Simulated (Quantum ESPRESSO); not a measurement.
**Monolayer TlF: surface electronic structure**

Wanted: the bands by layer, the work function or ionisation potential, and valence spectra of monolayer TlF.

Calculated with Quantum ESPRESSO 7.5; DFT, PBE, plane waves, ultrasoft GBRV pseudopotentials, scalar-relativistic, in the first sound run; inputs show where later runs differ.

The database entry behind the starting cell is an old determination (1935), so it need not match the best structure at ambient conditions.

## Step 1: Starting point

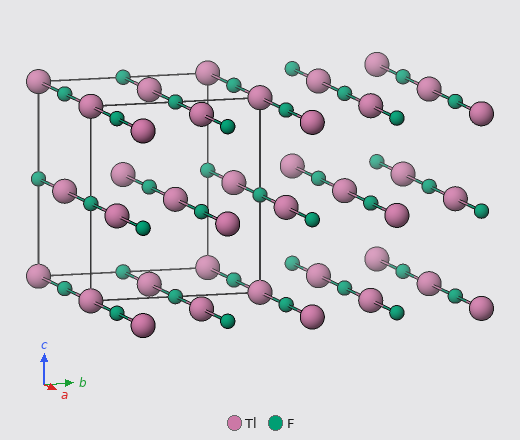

The cell as given, slightly off an axis (thallium pink, fluorine teal). 2×2×1 cells are drawn. This picture shows the conventional cell, with its axes. Some periodic images of atoms are drawn too.

## Step 2: The crystal that the slab is cut from

The crystal itself, as given and without relaxation, is the reference for what the surface changes.

Contents of scf.in:

```
&control
  calculation = 'scf'
  prefix = 'pes'
  outdir = './tmp'
  pseudo_dir = './pp'
  tprnfor = .true.
  tstress = .true.
/
&system
  ibrav = 0
  nat = 2
  ntyp = 2
  ecutwfc = 40.0
  ecutrho = 200.0
  occupations = 'smearing'
  nbnd = 14
  smearing = 'fd'
  degauss = 0.00147
/
&electrons
  conv_thr = 2e-09
  mixing_beta = 0.5
  electron_maxstep = 120
/
ATOMIC_SPECIES
Tl 204.3800 tl_pbe_v1.2.uspp.F.UPF
F 18.9984 f_pbe_v1.4.uspp.F.UPF
CELL_PARAMETERS angstrom
 0.000000000 2.747500000 3.040000000
 2.590000000 0.000000000 3.040000000
 2.590000000 2.747500000 0.000000000
ATOMIC_POSITIONS crystal
Tl 0.000000000 0.000000000 0.000000000
F 0.500000000 0.500000000 0.500000000
K_POINTS automatic
8 8 8 0 0 0
```

On the command line:

```sh
$ OMP_NUM_THREADS=1 mpirun -n 8 pw.x -nk 8 -in scf.in > scf.out
```

Output:

```text
Program PWSCF v.7.5 starts

     This program is part of the open-source Quantum ESPRESSO suite
     for quantum simulation of materials; please cite
         "P. Giannozzi et al., J. Phys.:Condens. Matter 21 395502 (2009);
         "P. Giannozzi et al., J. Phys.:Condens. Matter 29 465901 (2017);
         "P. Giannozzi et al., J. Chem. Phys. 152 154105 (2020);
          URL
     in publications or presentations arising from this work. More details at

     Parallel version (MPI & OpenMP), running on       8 processor cores
     Number of MPI processes:                 8
     Threads/MPI process:                     1

     MPI processes distributed on     1 nodes
     9220 MiB available memory on the printing compute node when the environment starts

     Current dimensions of program PWSCF are:
     Max number of different atomic species (ntypx) = 10
     Max number of k-points (npk) =  40000
     Max angular momentum in pseudopotentials (lmaxx) =  4
     Message from routine setup:
     using ibrav=0 with symmetry is DISCOURAGED, use correct ibrav instead

     K-points division:     npool     =       8
     Subspace diagonalization in iterative solution of the eigenvalue problem:
     a serial algorithm will be used

     G-vector sticks info
     --------------------
     sticks:   dense  smooth     PW     G-vecs:    dense   smooth      PW
     Sum         765     617    195                13917     9989    1765

     Using Slab Decomposition

     bravais-lattice index     =            0
     lattice parameter (alat)  =       7.7433  a.u.
     unit-cell volume          =     291.9696 (a.u.)^3
     number of atoms/cell      =            2
     number of atomic types    =            2
     number of electrons       =        20.00
     number of Kohn-Sham states=           14
     kinetic-energy cutoff     =      40.0000  Ry
     charge density cutoff     =     200.0000  Ry
     scf convergence threshold =      2.0E-09
     mixing beta               =       0.5000
     number of iterations used =            8  plain     mixing
     Exchange-correlation=  SLA  PW   PBX  PBC
                           (   1   4   3   4   0   0   0)

     celldm(1)=   7.743349  celldm(2)=   0.000000  celldm(3)=   0.000000
     celldm(4)=   0.000000  celldm(5)=   0.000000  celldm(6)=   0.000000

     crystal axes: (cart. coord. in units of alat)
               a(1) = (   0.000000   0.670514   0.741897 )
               a(2) = (   0.632077   0.000000   0.741897 )
               a(3) = (   0.632077   0.670514   0.000000 )

     reciprocal axes: (cart. coord. in units 2 pi/alat)
               b(1) = ( -0.791043  0.745697  0.673948 )
               b(2) = (  0.791043 -0.745697  0.673948 )
               b(3) = (  0.791043  0.745697 -0.673948 )

     PseudoPot. # 1 for Tl read from file:
     ./pp/tl_pbe_v1.2.uspp.F.UPF
     Pseudo is Ultrasoft + core correction, Zval = 13.0
     Generated by new atomic code, or converted to UPF format
     Using radial grid of  899 points,  6 beta functions with:
                l(1) =   0
                l(2) =   0
                l(3) =   1
                l(4) =   1
                l(5) =   2
                l(6) =   2
     Q(r) pseudized with  6 coefficients,  rinner =    1.100   1.100   1.100
                                                       1.100   1.100

     PseudoPot. # 2 for F  read from file:
     ./pp/f_pbe_v1.4.uspp.F.UPF
     Pseudo is Ultrasoft, Zval =  7.0
     Generated by new atomic code, or converted to UPF format
     Using radial grid of  799 points,  4 beta functions with:
                l(1) =   0
                l(2) =   0
                l(3) =   1
                l(4) =   1
     Q(r) pseudized with  8 coefficients,  rinner =    0.950   0.950   0.950

     atomic species   valence    mass     pseudopotential
     Tl               13.00   204.38000     Tl( 1.00)
     F                 7.00    18.99840     F ( 1.00)

      8 Sym. Ops., with inversion, found

   Cartesian axes

     site n.     atom                  positions (alat units)
         1        Tl     tau(   1) = (   0.0000000   0.0000000   0.0000000  )
         2        F      tau(   2) = (   0.6320767   0.6705138   0.7418970  )

     number of k points=    95  Fermi-Dirac smearing, width (Ry)=  0.0015
                       cart. coord. in units 2pi/alat
        k(    1) = (   0.0000000   0.0000000   0.0000000), wk =   0.0039062
        k(    2) = (   0.0988804   0.0932121  -0.0842435), wk =   0.0312500
        k(    3) = (   0.1977608   0.1864242  -0.1684870), wk =   0.0312500
        k(    4) = (   0.2966412   0.2796363  -0.2527305), wk =   0.0312500
        k(    5) = (  -0.3955216  -0.3728484   0.3369740), wk =   0.0156250
        k(    6) = (   0.1977608   0.0000000   0.0000000), wk =   0.0078125
        k(    7) = (   0.2966412   0.0932121  -0.0842435), wk =   0.0312500
        k(    8) = (   0.3955216   0.1864242  -0.1684870), wk =   0.0312500
        k(    9) = (  -0.2966412  -0.4660605   0.4212175), wk =   0.0312500
        k(   10) = (  -0.1977608  -0.3728484   0.3369740), wk =   0.0312500
        k(   11) = (  -0.0988804  -0.2796363   0.2527305), wk =   0.0312500
        k(   12) = (   0.0000000  -0.1864242   0.1684870), wk =   0.0156250
        k(   13) = (   0.3955216   0.0000000   0.0000000), wk =   0.0078125
        k(   14) = (   0.4944020   0.0932121  -0.0842435), wk =   0.0312500
        k(   15) = (  -0.1977608  -0.5592726   0.5054610), wk =   0.0312500
        k(   16) = (  -0.0988804  -0.4660605   0.4212175), wk =   0.0312500
[...]
k(   88) = (  -0.0988804  -0.0932121   0.5897045), wk =   0.0312500
        k(   89) = (  -0.7910432   0.5592726   0.0000000), wk =   0.0078125
        k(   90) = (  -0.7910432   0.0000000   0.5054610), wk =   0.0078125
        k(   91) = (   0.0000000  -0.7456968   0.0000000), wk =   0.0039062
        k(   92) = (   0.1977608  -0.7456968   0.0000000), wk =   0.0078125
        k(   93) = (   0.3955216  -0.7456968   0.0000000), wk =   0.0078125
        k(   94) = (   0.5932824  -0.7456968   0.0000000), wk =   0.0078125
        k(   95) = (   0.0000000   0.0000000  -0.6739480), wk =   0.0039062

     Dense  grid:    13917 G-vectors     FFT dimensions: (  36,  36,  36)

     Smooth grid:     9989 G-vectors     FFT dimensions: (  32,  32,  30)

     Estimated max dynamical RAM per process >      21.04 MB

     Estimated total dynamical RAM >     144.55 MB

     Check: negative core charge=   -0.000008

     Initial potential from superposition of free atoms

     starting charge      19.9951, renormalised to      20.0000

[...]
k =-0.7910 0.0000 0.0000 (  1258 PWs)   bands (ev):

[...]
k = 0.0000 0.1864 0.0000 (  1255 PWs)   bands (ev):

[...]
k = 0.0989 0.2796-0.0842 (  1252 PWs)   bands (ev):

[...]
k = 0.1978 0.3728-0.1685 (  1250 PWs)   bands (ev):

[...]
k =-0.4944-0.2796 0.4212 (  1248 PWs)   bands (ev):

[...]
k =-0.3955-0.1864 0.3370 (  1245 PWs)   bands (ev):

[...]
k =-0.2966-0.0932 0.2527 (  1251 PWs)   bands (ev):

[...]
k =-0.1978 0.0000 0.1685 (  1248 PWs)   bands (ev):

[...]
k = 0.0000 0.0000 0.1685 (  1253 PWs)   bands (ev):

[...]
k = 0.1978 0.1864 0.0000 (  1250 PWs)   bands (ev):

[...]
k = 0.2966 0.2796-0.0842 (  1247 PWs)   bands (ev):

[...]
k =-0.3955-0.3728 0.5055 (  1251 PWs)   bands (ev):

[...]
k =-0.2966-0.2796 0.4212 (  1245 PWs)   bands (ev):

[...]
k =-0.1978-0.1864 0.3370 (  1242 PWs)   bands (ev):

[...]
k =-0.0989-0.0932 0.2527 (  1243 PWs)   bands (ev):

[...]
k = 0.3955 0.1864 0.0000 (  1241 PWs)   bands (ev):

[...]
k =-0.2966-0.4661 0.5897 (  1245 PWs)   bands (ev):

[...]
k =-0.1978-0.3728 0.5055 (  1240 PWs)   bands (ev):

[...]
k = 0.0000-0.1864 0.3370 (  1232 PWs)   bands (ev):

[...]
k = 0.3955 0.0000 0.1685 (  1243 PWs)   bands (ev):

[...]
k = 0.0000-0.3728 0.5055 (  1238 PWs)   bands (ev):

[...]
k =-0.2966 0.6525-0.4212 (  1244 PWs)   bands (ev):

[...]
k =-0.1978 0.7457-0.5055 (  1252 PWs)   bands (ev):

[...]
k =-0.7910 0.1864 0.0000 (  1238 PWs)   bands (ev):

[...]
k =-0.1978 0.5593-0.3370 (  1250 PWs)   bands (ev):

[...]
k =-0.0989 0.6525-0.4212 (  1248 PWs)   bands (ev):

[...]
k =-0.7910 0.0000 0.1685 (  1248 PWs)   bands (ev):

[...]
k =-0.0989 0.4661-0.2527 (  1253 PWs)   bands (ev):

[...]
k = 0.0000 0.5593-0.3370 (  1253 PWs)   bands (ev):

[...]
k = 0.0000 0.3728-0.1685 (  1242 PWs)   bands (ev):

[...]
k = 0.0000 0.3728 0.0000 (  1250 PWs)   bands (ev):

[...]
k = 0.0989 0.4661-0.0842 (  1253 PWs)   bands (ev):

[...]
k =-0.3955 0.0000 0.3370 (  1253 PWs)   bands (ev):

[...]
k = 0.1978 0.3728 0.0000 (  1249 PWs)   bands (ev):

[...]
k =-0.1978 0.0000 0.3370 (  1242 PWs)   bands (ev):

[...]
k = 0.0000 0.0000 0.3370 (  1238 PWs)   bands (ev):

[...]
k = 0.0000-0.1864 0.5055 (  1238 PWs)   bands (ev):

[...]
k =-0.7910 0.3728 0.0000 (  1222 PWs)   bands (ev):

[...]
k =-0.1978 0.7457-0.3370 (  1246 PWs)   bands (ev):

[...]
k =-0.0989 0.6525-0.2527 (  1254 PWs)   bands (ev):

[...]
k =-0.7910 0.0000 0.3370 (  1260 PWs)   bands (ev):

[...]
k = 0.0000 0.5593-0.1685 (  1245 PWs)   bands (ev):

[...]
k = 0.0000 0.5593 0.0000 (  1260 PWs)   bands (ev):

[...]
k =-0.6922-0.0932 0.5897 (  1246 PWs)   bands (ev):

[...]
k =-0.5933-0.0000 0.5055 (  1254 PWs)   bands (ev):

[...]
k =-0.5933-0.1864 0.6739 (  1250 PWs)   bands (ev):

[...]
k =-0.4944-0.0932 0.5897 (  1261 PWs)   bands (ev):

[...]
k =-0.3955 0.0000 0.5055 (  1253 PWs)   bands (ev):

[...]
k =-0.3955-0.1864 0.6739 (  1258 PWs)   bands (ev):

[...]
k =-0.2966-0.0932 0.5897 (  1250 PWs)   bands (ev):

[...]
k =-0.1978 0.0000 0.5055 (  1242 PWs)   bands (ev):

[...]
k = 0.0000 0.0000 0.5055 (  1252 PWs)   bands (ev):

[...]
k =-0.1978-0.1864 0.6739 (  1244 PWs)   bands (ev):

[...]
k =-0.0989-0.0932 0.5897 (  1250 PWs)   bands (ev):

   -15.3430  -3.7889  -3.6462  -3.5917  -3.5373  -3.4889   1.7953   2.4877
[...]
k =-0.7910 0.5593 0.0000 (  1244 PWs)   bands (ev):

   -15.3389  -3.7628  -3.6522  -3.6181  -3.5214  -3.4812   2.1185   2.3255
[...]
k =-0.7910 0.0000 0.5055 (  1256 PWs)   bands (ev):

   -15.3224  -3.7673  -3.6368  -3.6224  -3.4521  -3.4228   2.1168   2.3715
[...]
k = 0.0000-0.7457 0.0000 (  1238 PWs)   bands (ev):

   -15.3242  -3.8006  -3.6177  -3.5996  -3.4441  -3.4215   2.0312   2.4366
     3.0875   3.3874   9.8656  12.4139  13.2766  14.7868

          k = 0.1978-0.7457 0.0000 (  1252 PWs)   bands (ev):

   -15.3180  -3.7711  -3.6226  -3.5959  -3.5430  -3.4943   1.7917   2.2063
     3.0050   4.5408  10.0607  11.0990  12.4655  16.8061

          k = 0.3955-0.7457 0.0000 (  1260 PWs)   bands (ev):

   -15.3166  -3.6836  -3.6759  -3.6444  -3.5966  -3.5867   1.4845   2.5682
     2.7332   5.3843   9.7974  10.7552  11.7843  20.1847

          k = 0.5933-0.7457 0.0000 (  1252 PWs)   bands (ev):

   -15.3344  -3.7668  -3.6451  -3.5770  -3.5717  -3.5387   1.7959   2.3640
     2.8420   4.3694   9.1592  12.1201  12.9259  17.6490

          k = 0.0000 0.0000-0.6739 (  1260 PWs)   bands (ev):

   -15.3474  -3.8114  -3.6361  -3.5735  -3.5169  -3.4530   2.1850   2.6657
     2.9292   2.9668   8.9882  13.5488  13.9487  15.5491

     the Fermi energy is     6.8914 ev

!    total energy              =    -193.66606339 Ry
     estimated scf accuracy    <          7.1E-10 Ry
     smearing contrib. (-TS)   =       0.00000000 Ry
     internal energy E=F+TS    =    -193.66606339 Ry

     The total energy is F=E-TS. E is the sum of the following terms:
     one-electron contribution =     -48.84236595 Ry
     hartree contribution      =      39.71106499 Ry
     xc contribution           =     -71.45847732 Ry
     ewald contribution        =    -113.07628510 Ry

     convergence has been achieved in  10 iterations

     negative rho (up, down):  4.783E-02 0.000E+00

     Forces acting on atoms (cartesian axes, Ry/au):

     atom    1 type  1   force =    -0.00000000   -0.00000000    0.00000000
     atom    2 type  2   force =     0.00000000    0.00000000   -0.00000000

     Total force =     0.000000     Total SCF correction =     0.000000

     Computing stress (Cartesian axis) and pressure

     negative rho (up, down):  4.783E-02 0.000E+00
          total   stress  (Ry/bohr**3)                   (kbar)     P=       25.02
   0.00044247   0.00000000  -0.00000000           65.09        0.00       -0.00
  -0.00000000   0.00014934   0.00000000           -0.00       21.97        0.00
  -0.00000000  -0.00000000  -0.00008165           -0.00       -0.00      -12.01

     XML data file, charge density, pseudopotentials, collected wavefunctions

     Called by init_run:

     Called by electrons:

     Called by c_bands:

     Called by *egterg:

     Called by h_psi:
                                        0.00s GPU  (     529 calls)

     General routines

     Parallel routines

=------------------------------------------------------------------------------=
   JOB DONE.
=------------------------------------------------------------------------------=
```

Wall time 6.5 s (8 MPI ranks of Arm Neoverse N1, shared host).

This step gave:

| Quantity | Value |
| --- | --- |
| free energy | -2634.9610 eV |
| Fermi energy | 6.891 eV |
| pressure | 2.502 GPa |
| gap on the k-mesh | 1.936 eV |

At this level the gap is 1.94 eV on the k-mesh of the self-consistent run, which can miss the band edges.

[end of part 1 of 11]

[Logs are printed without paths, hosts, clocks, repeated set-up lines and the standing remarks that a program may print on its own settings, such as how far it seeks lower states.]

[Hosts, paths, dates, database ids (printed as entryN), source tags and the programs' standing remarks are cut or masked in the printed files.]

[Maps of the electrostatic potential energy from the unnamed code leave out the sawtooth potential of an applied field or a dipole correction, so their vacuum need not be flat; work functions include it.]
